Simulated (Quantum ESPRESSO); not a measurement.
Workfunction calculation, with input and output: Ti₂Ag (part 1 of 3)

- system: Ti₂Ag (slab, 6 atoms in the cell)
- method: Kohn-Sham DFT of a periodic cell, PBE, PseudoDojo 0.4.1 SR PBE standard, no spin polarisation (Quantum ESPRESSO 7.5)

The structure derives from a Materials Project entry.

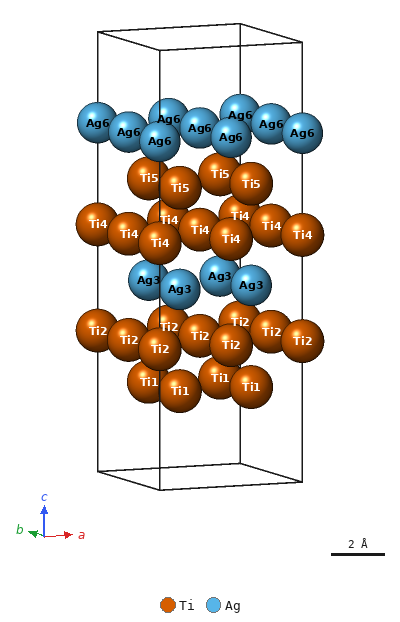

Fig. 1: The structure as given in the input (spheres-only view of the 2 × 2 repeat of the cell, with the vacuum cut short, seen slightly off an axis; atoms are numbered from 1 in the order of the input).

Summary:

```csv
quantity,value
outcome,converged
electrons treated,86
free energy,−14895.9214 eV
"work function, top face",3.78 eV
"work function, bottom face",4.03 eV
Fermi energy of the self-consistent step,5.254 eV
gap on the k-point mesh,none (metallic)
work function (upper face),3.78 eV
largest force (length of the vector),0.505 eV/Å
hardware,"2 threads of Arm Neoverse V1, 24 GiB of memory available, shared host"
wall time,11 min (CPU time 22 min)
peak memory,0.86 GiB
```

Remarks:

The settings depart from the standard set-up of this series, which can bear on the numbers. Notes on the run: negative rho.

Input file:
```
&CONTROL
  calculation = 'scf'
  prefix = 'pwscf'
  outdir = './tmp'
  pseudo_dir = './pseudo'
  tprnfor = .true.
  disk_io = 'low'
  tefield = .true.
  dipfield = .true.
/
&SYSTEM
  ibrav = 0
  celldm(1) = 8
  nat = 6
  ntyp = 2
  ecutwfc = 67
  ecutrho = 269
  nbnd = 56
  occupations = 'smearing'
  smearing = 'fd'
  degauss = 0.00367493
  edir = 3
  emaxpos = 0.9798
  eopreg = 0.0403
  eamp = 0
/
&ELECTRONS
  conv_thr = 6d-09
  electron_maxstep = 150
  mixing_beta = 0.3
  mixing_mode = 'local-TF'
/
ATOMIC_SPECIES
Ti    47.8670 Ti.upf
Ag   107.8682 Ag.upf
CELL_PARAMETERS alat
  0.6957329650908   0.0000000000000   0.0000000000000
  0.0000000000000   0.6957329650908   0.0000000000000
  0.0000000000000   0.0000000000000   5.8572034352850
ATOMIC_POSITIONS crystal
Ti     0.5000000000    0.5000000000    0.3024682788
Ti     0.0000000000    0.0000000000    0.3773232749
Ag     0.5000000000    0.5000000000    0.4591077583
Ti     0.0000000000    0.0000000000    0.5408922417
Ti     0.5000000000    0.5000000000    0.6157472378
Ag     0.0000000000    0.0000000000    0.6975317212
K_POINTS automatic
9 9 1 0 0 0
```

File pp_density.in:
```
&INPUTPP
  prefix = 'pwscf'
  outdir = './tmp'
  filplot = 'density.dat'
  plot_num = 0
/
&PLOT
  nfile = 1
  filepp(1) = 'density.dat'
  iflag = 3
  output_format = 6
  fileout = 'density.cube'
/
```

File pp_potential.in:
```
&INPUTPP
  prefix = 'pwscf'
  outdir = './tmp'
  filplot = 'potential.dat'
  plot_num = 11
/
&PLOT
  nfile = 1
  filepp(1) = 'potential.dat'
  iflag = 3
  output_format = 6
  fileout = 'potential.cube'
/
```

File pp_elf.in:
```
&INPUTPP
  prefix = 'pwscf'
  outdir = './tmp'
  filplot = 'elf.dat'
  plot_num = 8
/
&PLOT
  nfile = 1
  filepp(1) = 'elf.dat'
  iflag = 3
  output_format = 6
  fileout = 'elf.cube'
/
```

Launch command:
```bash
OMP_NUM_THREADS=1 mpirun -n 2 pw.x -nk 2 -in pw.in > pw.out
OMP_NUM_THREADS=1 mpirun -n 1 pp.x -in pp_density.in > pp_density.out
OMP_NUM_THREADS=1 mpirun -n 1 pp.x -in pp_potential.in > pp_potential.out
OMP_NUM_THREADS=1 mpirun -n 1 pp.x -in pp_elf.in > pp_elf.out
```

Log:
```
This program is part of the open-source Quantum ESPRESSO suite
     for quantum simulation of materials; please cite
         "P. Giannozzi et al., J. Phys.:Condens. Matter 21 395502 (2009);
         "P. Giannozzi et al., J. Phys.:Condens. Matter 29 465901 (2017);
         "P. Giannozzi et al., J. Chem. Phys. 152 154105 (2020);
          URL
     in publications or presentations arising from this work. More details at

     Presently no symmetry can be used with electric field

     K-points division:     npool     =       2
     Subspace diagonalization in iterative solution of the eigenvalue problem:
     a serial algorithm will be used

     G-vector sticks info
     --------------------
     sticks:   dense  smooth     PW     G-vecs:    dense   smooth      PW
     Sum         665     665    193               108285   107813   17205

     Using Slab Decomposition

     bravais-lattice index     =            0
     lattice parameter (alat)  =       8.0000  a.u.
     unit-cell volume          =    1451.5949 (a.u.)^3
     number of atoms/cell      =            6
     number of atomic types    =            2
     number of electrons       =        86.00
     number of Kohn-Sham states=           56
     kinetic-energy cutoff     =      67.0000  Ry
     charge density cutoff     =     269.0000  Ry
     scf convergence threshold =      6.0E-09
     mixing beta               =       0.3000
     number of iterations used =            8  local-TF  mixing
     Exchange-correlation= PBE
                           (   1   4   3   4   0   0   0)

     celldm(1)=   8.000000  celldm(2)=   0.000000  celldm(3)=   0.000000
     celldm(4)=   0.000000  celldm(5)=   0.000000  celldm(6)=   0.000000

     crystal axes: (cart. coord. in units of alat)
               a(1) = (   0.695733   0.000000   0.000000 )
               a(2) = (   0.000000   0.695733   0.000000 )
               a(3) = (   0.000000   0.000000   5.857203 )

     reciprocal axes: (cart. coord. in units 2 pi/alat)
               b(1) = (  1.437333  0.000000  0.000000 )
               b(2) = (  0.000000  1.437333  0.000000 )
               b(3) = (  0.000000  0.000000  0.170730 )

     PseudoPot. # 1 for Ti read from file:
     Ti.upf
     Pseudo is Norm-conserving + core correction, Zval = 12.0
     Generated using ONCVPSP code by D. R. Hamann
     Using radial grid of 1586 points,  6 beta functions with:
                l(1) =   0
                l(2) =   0
                l(3) =   1
                l(4) =   1
                l(5) =   2
                l(6) =   2

     PseudoPot. # 2 for Ag read from file:
     Ag.upf
     Pseudo is Norm-conserving + core correction, Zval = 19.0
     Generated using ONCVPSP code by D. R. Hamann
     Using radial grid of 1538 points,  6 beta functions with:
                l(1) =   0
                l(2) =   0
                l(3) =   1
                l(4) =   1
                l(5) =   2
                l(6) =   2

     atomic species   valence    mass     pseudopotential
     Ti               12.00    47.86700     Ti( 1.00)
     Ag               19.00   107.86820     Ag( 1.00)

     No symmetry found

   Cartesian axes

     site n.     atom                  positions (alat units)
         1        Ti     tau(   1) = (   0.3478665   0.3478665   1.7716182  )
         2        Ti     tau(   2) = (   0.0000000   0.0000000   2.2100592  )
         3        Ag     tau(   3) = (   0.3478665   0.3478665   2.6890875  )
         4        Ti     tau(   4) = (   0.0000000   0.0000000   3.1681159  )
         5        Ti     tau(   5) = (   0.3478665   0.3478665   3.6065568  )
         6        Ag     tau(   6) = (   0.0000000   0.0000000   4.0855852  )

     number of k points=    41  Fermi-Dirac smearing, width (Ry)=  0.0037
                       cart. coord. in units 2pi/alat
        k(    1) = (   0.0000000   0.0000000   0.0000000), wk =   0.0246914
        k(    2) = (   0.0000000   0.1597037   0.0000000), wk =   0.0493827
        k(    3) = (   0.0000000   0.3194073   0.0000000), wk =   0.0493827
        k(    4) = (   0.0000000   0.4791110   0.0000000), wk =   0.0493827
        k(    5) = (   0.0000000   0.6388147   0.0000000), wk =   0.0493827
        k(    6) = (   0.1597037   0.0000000   0.0000000), wk =   0.0493827
        k(    7) = (   0.1597037   0.1597037   0.0000000), wk =   0.0493827
        k(    8) = (   0.1597037   0.3194073   0.0000000), wk =   0.0493827
        k(    9) = (   0.1597037   0.4791110   0.0000000), wk =   0.0493827
        k(   10) = (   0.1597037   0.6388147   0.0000000), wk =   0.0493827
        k(   11) = (   0.1597037  -0.6388147   0.0000000), wk =   0.0493827
        k(   12) = (   0.1597037  -0.4791110   0.0000000), wk =   0.0493827
        k(   13) = (   0.1597037  -0.3194073   0.0000000), wk =   0.0493827
        k(   14) = (   0.1597037  -0.1597037   0.0000000), wk =   0.0493827
        k(   15) = (   0.3194073   0.0000000   0.0000000), wk =   0.0493827
        k(   16) = (   0.3194073   0.1597037   0.0000000), wk =   0.0493827
        k(   17) = (   0.3194073   0.3194073   0.0000000), wk =   0.0493827
        k(   18) = (   0.3194073   0.4791110   0.0000000), wk =   0.0493827
        k(   19) = (   0.3194073   0.6388147   0.0000000), wk =   0.0493827
        k(   20) = (   0.3194073  -0.6388147   0.0000000), wk =   0.0493827
        k(   21) = (   0.3194073  -0.4791110   0.0000000), wk =   0.0493827
        k(   22) = (   0.3194073  -0.3194073   0.0000000), wk =   0.0493827
        k(   23) = (   0.3194073  -0.1597037   0.0000000), wk =   0.0493827
        k(   24) = (   0.4791110   0.0000000   0.0000000), wk =   0.0493827
        k(   25) = (   0.4791110   0.1597037   0.0000000), wk =   0.0493827
        k(   26) = (   0.4791110   0.3194073   0.0000000), wk =   0.0493827
        k(   27) = (   0.4791110   0.4791110   0.0000000), wk =   0.0493827
        k(   28) = (   0.4791110   0.6388147   0.0000000), wk =   0.0493827
        k(   29) = (   0.4791110  -0.6388147   0.0000000), wk =   0.0493827
        k(   30) = (   0.4791110  -0.4791110   0.0000000), wk =   0.0493827
        k(   31) = (   0.4791110  -0.3194073   0.0000000), wk =   0.0493827
        k(   32) = (   0.4791110  -0.1597037   0.0000000), wk =   0.0493827
        k(   33) = (   0.6388147   0.0000000   0.0000000), wk =   0.0493827
        k(   34) = (   0.6388147   0.1597037   0.0000000), wk =   0.0493827
        k(   35) = (   0.6388147   0.3194073   0.0000000), wk =   0.0493827
        k(   36) = (   0.6388147   0.4791110   0.0000000), wk =   0.0493827
        k(   37) = (   0.6388147   0.6388147   0.0000000), wk =   0.0493827
        k(   38) = (   0.6388147  -0.6388147   0.0000000), wk =   0.0493827
        k(   39) = (   0.6388147  -0.4791110   0.0000000), wk =   0.0493827
        k(   40) = (   0.6388147  -0.3194073   0.0000000), wk =   0.0493827
        k(   41) = (   0.6388147  -0.1597037   0.0000000), wk =   0.0493827

     Dense  grid:   108285 G-vectors     FFT dimensions: (  30,  30, 250)

     Smooth grid:   107813 G-vectors     FFT dimensions: (  30,  30, 250)

     Initial potential from superposition of free atoms

     starting charge      85.9927, renormalised to      86.0000

     negative rho (up, down):  1.359E-04 0.000E+00

     Adding external electric field

     Computed dipole along edir(3) :
        Dipole               -0.0128 Ry au,         -0.0325 Debye
        Dipole field         -0.0001 Ry au,

        Potential amp.        0.0100 Ry
        Total length         44.9693 bohr

     Starting wfcs are   60 randomized atomic wfcs

     Self-consistent Calculation

     iteration #  1     ecut=    67.00 Ry     beta= 0.30
     Davidson diagonalization with overlap
     ethr =  1.00E-02,  avg # of iterations =  2.9

     negative rho (up, down):  7.721E-08 0.000E+00

     Adding external electric field

     Computed dipole along edir(3) :
        Dipole               -0.0204 Ry au,         -0.0518 Debye
        Dipole field         -0.0002 Ry au,

        Potential amp.        0.0159 Ry
        Total length         44.9693 bohr

     total energy              =   -1094.89227903 Ry
     estimated scf accuracy    <       6.37095215 Ry

     iteration #  2     ecut=    67.00 Ry     beta= 0.30
     Davidson diagonalization with overlap
     ethr =  7.41E-03,  avg # of iterations =  1.1

     Adding external electric field

     Computed dipole along edir(3) :
        Dipole               -0.0268 Ry au,         -0.0681 Debye
        Dipole field         -0.0002 Ry au,

        Potential amp.        0.0209 Ry
        Total length         44.9693 bohr

     total energy              =   -1094.87629985 Ry
     estimated scf accuracy    <       2.72206085 Ry

     iteration #  3     ecut=    67.00 Ry     beta= 0.30
     Davidson diagonalization with overlap
     ethr =  3.17E-03,  avg # of iterations =  1.3

     Adding external electric field

     Computed dipole along edir(3) :
        Dipole               -0.0391 Ry au,         -0.0994 Debye
        Dipole field         -0.0003 Ry au,

        Potential amp.        0.0305 Ry
        Total length         44.9693 bohr

     total energy              =   -1094.79468013 Ry
     estimated scf accuracy    <       1.10697513 Ry

     iteration #  4     ecut=    67.00 Ry     beta= 0.30
     Davidson diagonalization with overlap
     ethr =  1.29E-03,  avg # of iterations =  2.0

     Adding external electric field

     Computed dipole along edir(3) :
        Dipole               -0.0489 Ry au,         -0.1244 Debye
        Dipole field         -0.0004 Ry au,

        Potential amp.        0.0381 Ry
        Total length         44.9693 bohr

     total energy              =   -1094.80776045 Ry
     estimated scf accuracy    <       0.48235225 Ry

     iteration #  5     ecut=    67.00 Ry     beta= 0.30
     Davidson diagonalization with overlap
     ethr =  5.61E-04,  avg # of iterations =  4.5

     Adding external electric field

     Computed dipole along edir(3) :
        Dipole               -0.0470 Ry au,         -0.1195 Debye
        Dipole field         -0.0004 Ry au,

        Potential amp.        0.0366 Ry
        Total length         44.9693 bohr

     total energy              =   -1094.82665138 Ry
     estimated scf accuracy    <       0.11787629 Ry

     iteration #  6     ecut=    67.00 Ry     beta= 0.30
     Davidson diagonalization with overlap
     ethr =  1.37E-04,  avg # of iterations =  2.0

     Adding external electric field

     Computed dipole along edir(3) :
        Dipole               -0.0490 Ry au,         -0.1246 Debye
        Dipole field         -0.0004 Ry au,

        Potential amp.        0.0382 Ry
        Total length         44.9693 bohr

     total energy              =   -1094.83173634 Ry
     estimated scf accuracy    <       0.06898619 Ry

     iteration #  7     ecut=    67.00 Ry     beta= 0.30
     Davidson diagonalization with overlap
     ethr =  8.02E-05,  avg # of iterations =  2.8

     Adding external electric field

     Computed dipole along edir(3) :
        Dipole               -0.0520 Ry au,         -0.1323 Debye
        Dipole field         -0.0005 Ry au,

        Potential amp.        0.0405 Ry
        Total length         44.9693 bohr

     total energy              =   -1094.83064736 Ry
     estimated scf accuracy    <       0.04240417 Ry

     iteration #  8     ecut=    67.00 Ry     beta= 0.30
     Davidson diagonalization with overlap
     ethr =  4.93E-05,  avg # of iterations =  4.5

     Adding external electric field

     Computed dipole along edir(3) :
        Dipole               -0.0481 Ry au,         -0.1222 Debye
        Dipole field         -0.0004 Ry au,

        Potential amp.        0.0374 Ry
        Total length         44.9693 bohr

     total energy              =   -1094.83003907 Ry
     estimated scf accuracy    <       0.01094470 Ry

     iteration #  9     ecut=    67.00 Ry     beta= 0.30
     Davidson diagonalization with overlap
     ethr =  1.27E-05,  avg # of iterations =  5.7

     Adding external electric field

     Computed dipole along edir(3) :
        Dipole               -0.0430 Ry au,         -0.1094 Debye
        Dipole field         -0.0004 Ry au,

        Potential amp.        0.0335 Ry
        Total length         44.9693 bohr

     total energy              =   -1094.83104212 Ry
     estimated scf accuracy    <       0.01090121 Ry

     iteration # 10     ecut=    67.00 Ry     beta= 0.30
     Davidson diagonalization with overlap
     ethr =  1.27E-05,  avg # of iterations =  1.1

     Adding external electric field

     Computed dipole along edir(3) :
        Dipole               -0.0399 Ry au,         -0.1015 Debye
        Dipole field         -0.0003 Ry au,

        Potential amp.        0.0311 Ry
        Total length         44.9693 bohr

     total energy              =   -1094.83101842 Ry
     estimated scf accuracy    <       0.01201503 Ry

     iteration # 11     ecut=    67.00 Ry     beta= 0.30
     Davidson diagonalization with overlap
     ethr =  1.27E-05,  avg # of iterations =  1.0

     negative rho (up, down):  1.819E-06 0.000E+00

     Adding external electric field

     Computed dipole along edir(3) :
        Dipole               -0.0055 Ry au,         -0.0139 Debye
        Dipole field         -0.0000 Ry au,

        Potential amp.        0.0043 Ry
        Total length         44.9693 bohr

     total energy              =   -1094.82980074 Ry
     estimated scf accuracy    <       0.01205539 Ry

     iteration # 12     ecut=    67.00 Ry     beta= 0.30
     Davidson diagonalization with overlap
     ethr =  1.27E-05,  avg # of iterations =  1.8

     negative rho (up, down):  3.046E-03 0.000E+00

     Adding external electric field

     Computed dipole along edir(3) :
        Dipole                0.0208 Ry au,          0.0529 Debye
        Dipole field          0.0002 Ry au,

        Potential amp.       -0.0162 Ry
        Total length         44.9693 bohr

     total energy              =   -1094.82988083 Ry
     estimated scf accuracy    <       0.00242516 Ry

     iteration # 13     ecut=    67.00 Ry     beta= 0.30
     Davidson diagonalization with overlap
     ethr =  2.82E-06,  avg # of iterations =  8.5

     negative rho (up, down):  1.812E-03 0.000E+00

     Adding external electric field

     Computed dipole along edir(3) :
        Dipole                0.0275 Ry au,          0.0700 Debye
        Dipole field          0.0002 Ry au,

        Potential amp.       -0.0214 Ry
        Total length         44.9693 bohr

     total energy              =   -1094.82992075 Ry
     estimated scf accuracy    <       0.00507117 Ry

     iteration # 14     ecut=    67.00 Ry     beta= 0.30
     Davidson diagonalization with overlap
     ethr =  2.82E-06,  avg # of iterations =  1.0

     negative rho (up, down):  1.915E-03 0.000E+00

     Adding external electric field

     Computed dipole along edir(3) :
        Dipole                0.0378 Ry au,          0.0961 Debye
        Dipole field          0.0003 Ry au,

        Potential amp.       -0.0294 Ry
        Total length         44.9693 bohr

     total energy              =   -1094.83000881 Ry
     estimated scf accuracy    <       0.00054046 Ry

     iteration # 15     ecut=    67.00 Ry     beta= 0.30
     Davidson diagonalization with overlap
     ethr =  6.28E-07,  avg # of iterations =  2.2

     negative rho (up, down):  4.158E-04 0.000E+00

     Adding external electric field
```
